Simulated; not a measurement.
Single-point calculation, with input and output: C8H

The run: single-point calculation of C8H (defect cell, 9 atoms in the cell). Method and program: DFT PBE+D3(BJ), scalar-relativistic, plane waves, PAW, PAW set soft_1, no spin polarisation.

The structure derives from an entry of the Crystallography Open Database. Figures and captions count atoms from 1; the log counts them from 0 in places.

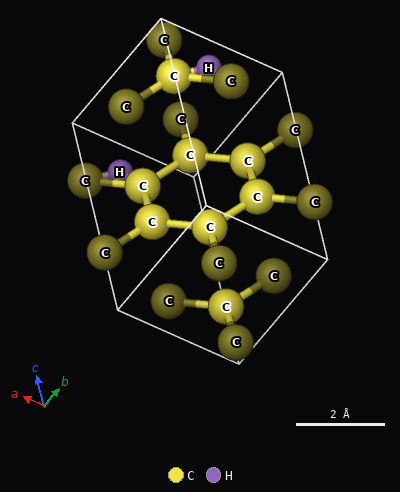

*The structure (ball-and-stick view of the cell of the calculation, seen at an oblique angle; neighbours outside the cell are drawn fainter).*

Near neighbours in the crystal (not all of them lie inside the picture): C has 3 C at 1.42 Å; C has 3 C at 1.42 Å and 1 H at 0.82 Å; H has 2 C at 0.82 Å.

**Input**
```yaml
crystal:
  lattice:
    - [-2.4649574482, 1.4231438463, -3.3582191041]
    - [2.4649574482, 1.4231438463, -3.3582191041]
    - [0.0, -2.8462876925, -3.3582191041]
  atoms:
    - { symbol: C, position: [0.3333933113, 0.8333933113, 0.3333933113] }
    - { symbol: C, position: [0.8333933113, 0.3333933113, 0.3333933113] }
    - { symbol: C, position: [0.3333933113, 0.3333933113, 0.8333933113] }
    - { symbol: C, position: [0.8333933113, 0.8333933113, 0.8333933113] }
    - { symbol: C, position: [0.6666066887, 0.1666066887, 0.6666066887] }
    - { symbol: C, position: [0.1666066887, 0.6666066887, 0.6666066887] }
    - { symbol: C, position: [0.6666066887, 0.6666066887, 0.1666066887] }
    - { symbol: C, position: [0.1666066887, 0.1666066887, 0.1666066887] }
    - { symbol: H, position: [0.6666066887, -5.9978e-05, 0.8332733554] }
basis:
  ecutwfc: 420
kpoints:
  mp_grid: { grid: [6, 6, 6] }
hamiltonian:
  xc: pbe
  pseudopotentials: { kind: paw, paw: { folder: soft_1 } }
  dispersion: d3bj
scf:
  occupations: { method: gaussian, width: 0.05 }
output:
  forces: true
  stress: true
  eigenvalues: true
  write_density: true
  write_potential: true
  elf: true
  volumetric_format: npy
```

Hardware: 4 threads of Arm Neoverse V1, 24 GiB of memory available, shared host.

Run as:
```bash
dft run input.yaml --threads 4 --pin off --max-ram 8192MiB --backend cpu --events-out ev --progress --plain --runs-dir out
```

**Output**
```
Engine: dft, aarch64-unknown-linux-gnu
Pseudopotentials: kind: paw
Pseudopotential: C, paw, valence charge 4, recommended cutoff 420 eV (normal), [file]
Pseudopotential: H, paw, valence charge 1, recommended cutoff 420 eV (normal), [file]
Functional definition: PBE
  parameter kappa = 0.804
  parameter beta = 0.06672455060314922
  exchange = pbe_x(kappa = kappa, mu = beta*pi^2/3)
  correlation = pbe_c(beta = beta)
Crystal: 9 atoms, lattice volume = 70.684 Å³
Basis set: ecut = 420 eV, 1385 PW (Γ), exchange–correlation on 60×60×60 points (8 copies of the dense FFT grid, shifted against one another)
Bands: 26, of which v1, the nominal top of the filled ones, is band 17 counted from 1 (16 counted from 0)
Symmetry: 1 space group operations
Space group: P1 (ITA 1), of the structure as read, at distance tolerance 4.1e-5 Å
k-points: 112 of 216 (time reversal used)
Non-local potential: C, projectors of the file, l = 0: 2, l = 1: 2, l = 2: 1
Non-local potential: H, projectors of the file, l = 0: 2, l = 1: 1
PAW form: soft (Blöchl's): semilocal exchange-correlation on the pseudo side does not see the compensation charge
PAW one-centre angular grid: C, 110 points (default); XC on 64 Gauss nodes
PAW one-centre angular grid: H, 110 points (default); XC on 64 Gauss nodes
Initial density: superposition of atomic densities (chi_scale 0.1, normalization cell, long waves kept (reshape's long-wave potential 0.03 eV rms))
Initial wavefunctions: pseudopotential atomic-orbital guess
Functional: x = pbe(κ = 0.804, μ = 0.2195149727645171), c = pbe(β = 0.06672455060314922)
SCF iter   1: F=—  HF=-2018.384177 eV  |F-HF|=—  |Δ(HF+E_count)|=         —  Δρ=1.43e-1  dr2=1.22e1  ethr=3.10e-3  ⟨swp⟩=6.0  Hψ=14465  notcnv=0  defer=14
preconditioner: auto → Kerker (q_TF=auto, 2.403 Å⁻¹)  [metal: Δε(μ)=0.030 eV  Ē_g=16.203 eV  σ=0.050 eV  W_gap=0.33  n_scr=14 (ndim 8)  ℏωp=24.6 eV  f_vac=0.000  D(μ)=1.30/eV (n_scr^D=6)]
SCF iter   2: F=—  HF=-2015.261627 eV  |F-HF|=—  |Δ(HF+E_count)|=    3.12e0  Δρ=7.99e-2  dr2=4.42e0  ethr=3.10e-3  ⟨swp⟩=2.8  Hψ=6609  notcnv=0  defer=302
SCF iter   3: F=—  HF=-2013.376114 eV  |F-HF|=—  |Δ(HF+E_count)|=    1.89e0  Δρ=1.22e-2  dr2=1.65e-1  ethr=3.10e-3  ⟨swp⟩=3.2  Hψ=6689  notcnv=0  defer=303
SCF iter   4: F=—  HF=-2013.385000 eV  |F-HF|=—  |Δ(HF+E_count)|=   8.89e-3  Δρ=5.43e-3  dr2=3.17e-2  ethr=4.99e-4  ⟨swp⟩=3.1  Hψ=5782  notcnv=0  defer=366
SCF iter   5: F=—  HF=-2013.395358 eV  |F-HF|=—  |Δ(HF+E_count)|=   1.04e-2  Δρ=1.38e-3  dr2=1.80e-3  ethr=9.60e-5  ⟨swp⟩=2.8  Hψ=4968  notcnv=0  defer=366
SCF iter   6: F=—  HF=-2013.397211 eV  |F-HF|=—  |Δ(HF+E_count)|=   1.85e-3  Δρ=3.54e-4  dr2=7.10e-5  ethr=5.46e-6  ⟨swp⟩=2.0  Hψ=4781  notcnv=0  defer=366
SCF iter   7: F=—  HF=-2013.397270 eV  |F-HF|=—  |Δ(HF+E_count)|=   5.82e-5  Δρ=8.90e-5  dr2=4.44e-6  ethr=2.15e-7  ⟨swp⟩=2.0  Hψ=4416  notcnv=0  defer=366
SCF iter   8: F=—  HF=-2013.397277 eV  |F-HF|=—  |Δ(HF+E_count)|=   7.45e-6  Δρ=2.21e-5  dr2=3.32e-7  ethr=1.34e-8  ⟨swp⟩=2.0  Hψ=4335  notcnv=0  defer=366
SCF iter   9: F=-2013.397278 eV  HF=-2013.397278 eV  |F-HF|=8.47e-9  |Δ(HF+E_count)|=   3.49e-7  Δρ=9.20e-6  dr2=6.51e-8  ethr=3.03e-10  ⟨swp⟩=17.2  Hψ=24570  notcnv=0
SCF 1 converged in 9 iterations: F = -2013.397278 eV  dr2 = 6.51e-8
  greatest PAW one-centre occupation: 0.689 electrons in one spin orbital (limit 2), on the C atom at site 3 (counted from 0), in its partial waves of l = 0
```

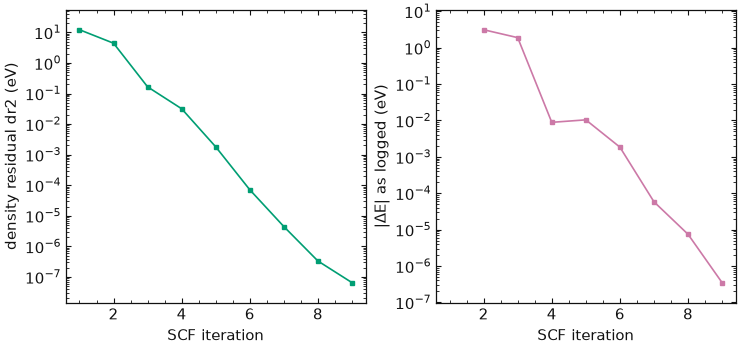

*Convergence of the self-consistent field: density residual dr2 and size of the energy change against the SCF iteration.*

The residual falls at every step.

```
SCF converged after 9 iterations
Free energy (F): -2013.397278 eV
Harris-Foulkes:  -2013.397278 eV  (|F-HF|=8.47e-9)
Internal energy: -2013.395206 eV  (E = F + TS)
E sigma→0 (E₀):  -2013.396242 eV
Entropy (-TS):   -0.002072 eV (-0.230 meV/atom)
Fermi energy:    8.513585 eV
--- Per-component energies (eV) ---
  E_band       = -82.333872
  E_kinetic    = 746.029360
  E_local      = -1259.941597  (includes V_loc(G=0)·N_el)
  E_nonlocal   = 190.848428
  E_hartree    = 393.699236
  E_xc         = -388.897293
  E_vxc        = -479.882451  (∫ρ·V_xc dr)
  E_paw        = -804.122557  (= ΣΔE_a)
  E_vpaw       = -66.783693  (= ΣTr[D̂ρ^β])
  E_aug_tail   = -0.001814  (compensation charges beyond the density's cutoff)
  E_ewald      = -889.734479
  E_disp       = -1.274490  (pairwise vdW)
  E_smearing   = -0.002072  (= −TS)
  E_closure    = 0.000000  (closes the sum)
  Σ components = -2013.397278   (vs F -2013.397278, Δ=0.00e0)
--- Forces (eV/Å), atoms counted from 1 ---
  atom   1  C      0.23985949     0.02041934     0.07047099
  atom   2  C     -0.68149723     0.87718089     0.11195625
  atom   3  C      1.68913411    -0.50785673     0.07615695
  atom   4  C    -23.29879158    -1.33640605     0.06122489
  atom   5  C     12.80695437    19.50949175    -0.10086527
  atom   6  C     -0.41898155     1.02878176    -0.10976275
  atom   7  C     -0.40484363    -1.71683796    -0.07792892
  atom   8  C     -0.13754143    -0.19751562    -0.07066269
  atom   9  H     10.20562928   -17.67723637     0.03941007
  max |Σ_I F_I| component: 7.82e-5 eV/Å
--- Stress (GPa, compression-positive) ---
       56.371297      17.099660       0.158876
       17.099676      36.626667       0.059411
        0.158876       0.059411      -0.518506
  P = ⅓ Tr σ = 30.8265 GPa (308.265 kbar)
--- Band table (eV; the first three rows and the last of 112) ---
  k-point 0: bands = ["-16.4924", "-10.8510", "-7.4507", "-7.0350", "-6.7656", "-6.2794", "-6.0279", "-1.1349", "0.1830", "0.3044", "0.3814", "3.4589", "3.8133", "3.8437", "4.3112", "4.5793", "8.1999", "8.3439", "8.4656", "11.2123", "12.3625", "13.3305", "14.0550", "15.0742", "15.2280", "18.2476"]
  k-point 1: bands = ["-16.4632", "-10.8883", "-8.0733", "-7.6853", "-6.6043", "-5.6321", "-4.7172", "-1.3473", "-0.1347", "0.2844", "0.2962", "2.9928", "3.3497", "3.3580", "4.1034", "4.2352", "8.5758", "8.8331", "9.4734", "11.5240", "12.6255", "13.8079", "14.8080", "15.2416", "15.8766", "17.6802"]
  k-point 2: bands = ["-16.4031", "-10.9393", "-8.9804", "-8.0777", "-6.0184", "-4.5234", "-2.8436", "-2.0021", "-1.1663", "0.3886", "0.5918", "1.5046", "2.4196", "2.6366", "3.7425", "3.8271", "9.4436", "9.6962", "11.5631", "12.2723", "13.1395", "15.0873", "15.6080", "16.1467", "16.5958", "16.7334"]
  k-point 111: bands = ["-16.4283", "-10.6731", "-7.5539", "-7.1430", "-6.8526", "-6.3671", "-6.1118", "-1.6179", "-1.1304", "0.3537", "0.4318", "3.4533", "3.7982", "4.4105", "4.9978", "5.2814", "8.8779", "8.9748", "9.1674", "12.3045", "13.5829", "14.4132", "15.2058", "15.2617", "17.6331", "18.3498"]
```

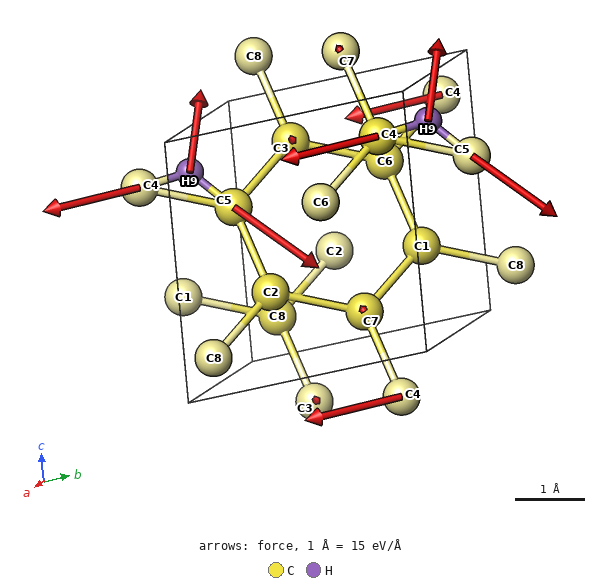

*Forces on the atoms as red arrows (ball-and-stick view of the cell of the calculation, seen slightly off an axis; neighbours outside the cell are drawn fainter; atoms are numbered from 1 in the order of the input); the smallest are left out.*

The largest act on C4, C5 (23.34 eV/Å); H9 (20.41 eV/Å). The geometry is not a stationary point of this energy.

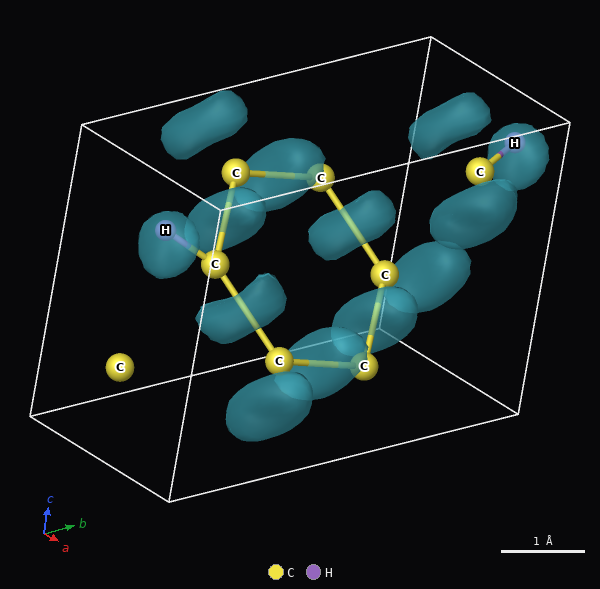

*Isosurface of the electron localisation function at 0.8 (cyan), seen slightly off an axis. Only the valence region is drawn (cores and ρ < 0.01 e/Å³ removed). Sticks mark near contacts. The outline is the calculation cell.*

Profiles from the grid: C–H (0.82 Å): the ELF climbs to about 0.95 towards the hydrogen, as it does in any bond to H. C–C (1.42 Å): the ELF peaks at about 0.95 between the atoms (a shared electron pair). Core electrons are frozen (PAW), so the fields are smoothed inside the atomic spheres.

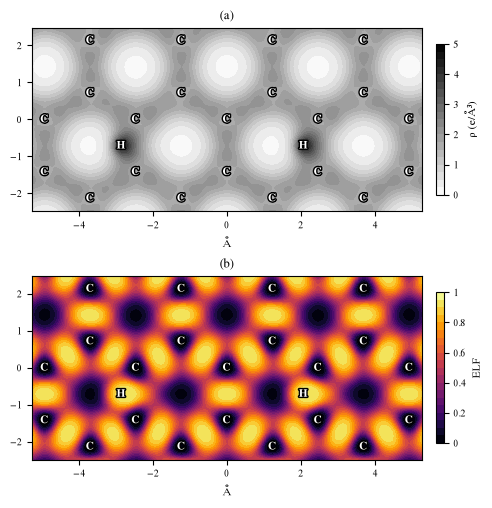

*(a) valence pseudo-density; (b) electron localisation function on the (111) plane of the calculation cell.*

Atoms in the plane: C and H. C–H (0.82 Å): the density is about 2.6 e/Å³ at the midpoint; the ELF climbs to about 0.95 towards the hydrogen. Away from the nuclei the density in this plane falls to 0.15 e/Å³ at its lowest.

**Results in brief**

```tsv
quantity	value
outcome	converged
electrons treated	33
free energy	−2013.3973 eV
Fermi energy	8.514 eV
gap on the k-point mesh	none (metallic)
pressure	30.83 GPa
largest force (length of the vector)	23.338 eV/Å
wall time	8.9 s (CPU time 35 s)
peak memory	0.44 GiB
```
